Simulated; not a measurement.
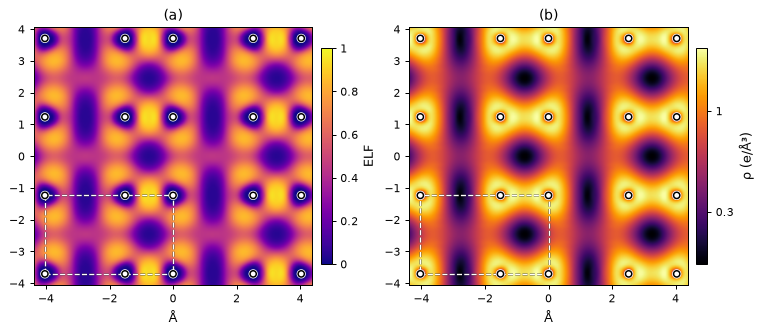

*C. (a) ELF; (b) valence electron density on the (11̄0) plane of the conventional cell. Circles mark the nuclei in the plane (C).*

Space group P6₃/mmc; computed pressure about 34 GPa in this cell.

These are results of Kohn-Sham DFT of a periodic cell, PBE, PseudoDojo stringent, not measurements.

```cif
data_structure
_symmetry_space_group_name_H-M 'P 1'
_symmetry_Int_Tables_number 1
_cell_length_a 2.4706
_cell_length_b 2.4706
_cell_length_c 4.0345
_cell_angle_alpha 90.000
_cell_angle_beta 90.000
_cell_angle_gamma 120.000
_cell_volume 21.33
loop_
_atom_site_label
_atom_site_type_symbol
_atom_site_fract_x
_atom_site_fract_y
_atom_site_fract_z
_atom_site_occupancy
C1 C 0.66667 0.33333 0.93750 1
C2 C 0.33333 0.66667 0.43750 1
C3 C 0.66667 0.33333 0.56250 1
C4 C 0.33333 0.66667 0.06250 1
```

Q: Read the bonding off the picture.

A: Atoms in the plane: C.
Atoms just off the plane (C, 0.7 Å away) can leave unmarked features too.
C–C (1.51 Å): ρ at the midpoint is about 1.7 e/Å³; the ELF peaks at about 0.95 between the atoms: a shared electron pair.
Between the atoms the lowest density in this plane is 0.16 e/Å³.

Q: Metal or insulator at this level of theory?

A: It is gapped, with a Kohn–Sham gap of 3.2 eV on the k-point mesh (the band edges may lie off the mesh, which would make the gap smaller).

Run time: the PBE single point behind this (4 atoms in its input) took 2.1 s (wall time) on 2 threads of Intel Xeon at 2.6 GHz (Ice Lake), with a peak memory of 0.38 GiB. The command was `dft run input.yaml --threads 2 --pin off --max-ram 5120MiB --backend cpu --events-out ev --progress --plain --runs-dir out`. The host was shared, so the time is rough. The program was a development build.
